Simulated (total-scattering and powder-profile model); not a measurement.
# How far must one measure? G(r) of FeSi₂ and the range of Q

FeSi₂ (space group Cmce, No. 64); a = 9.863 Å, b = 7.791 Å and c = 7.833 Å. G(r) was computed from the structure for X-rays, with the data cut at Q = 12 and 20 Å⁻¹.

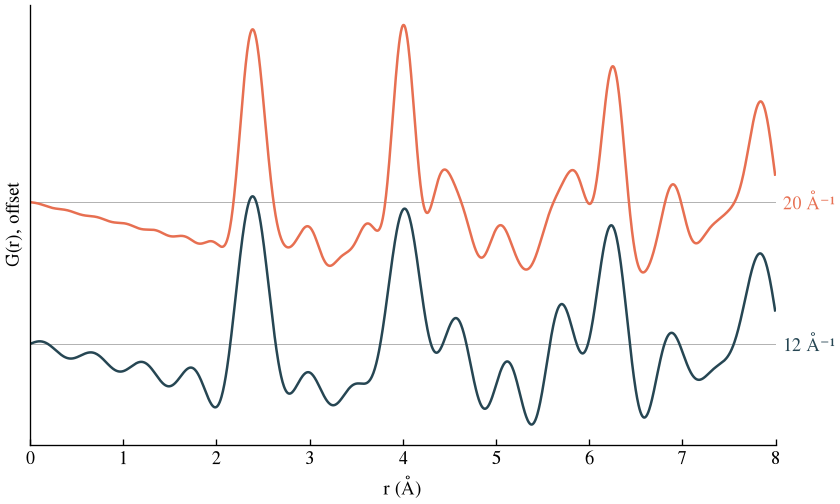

Two distances can be told apart only if they differ by about π/Q_max, which is 0.26 Å at 12 Å⁻¹ and 0.16 Å at 20 Å⁻¹. Thermal motion sets another limit: the pairs at the first distance alone give a peak about 0.23 Å wide, however far the data go. The cut also leaves ripples around every peak, with a period of about 2π/Q_max, 0.52 Å in the lowest curve. They are no distances, though they look like small peaks.
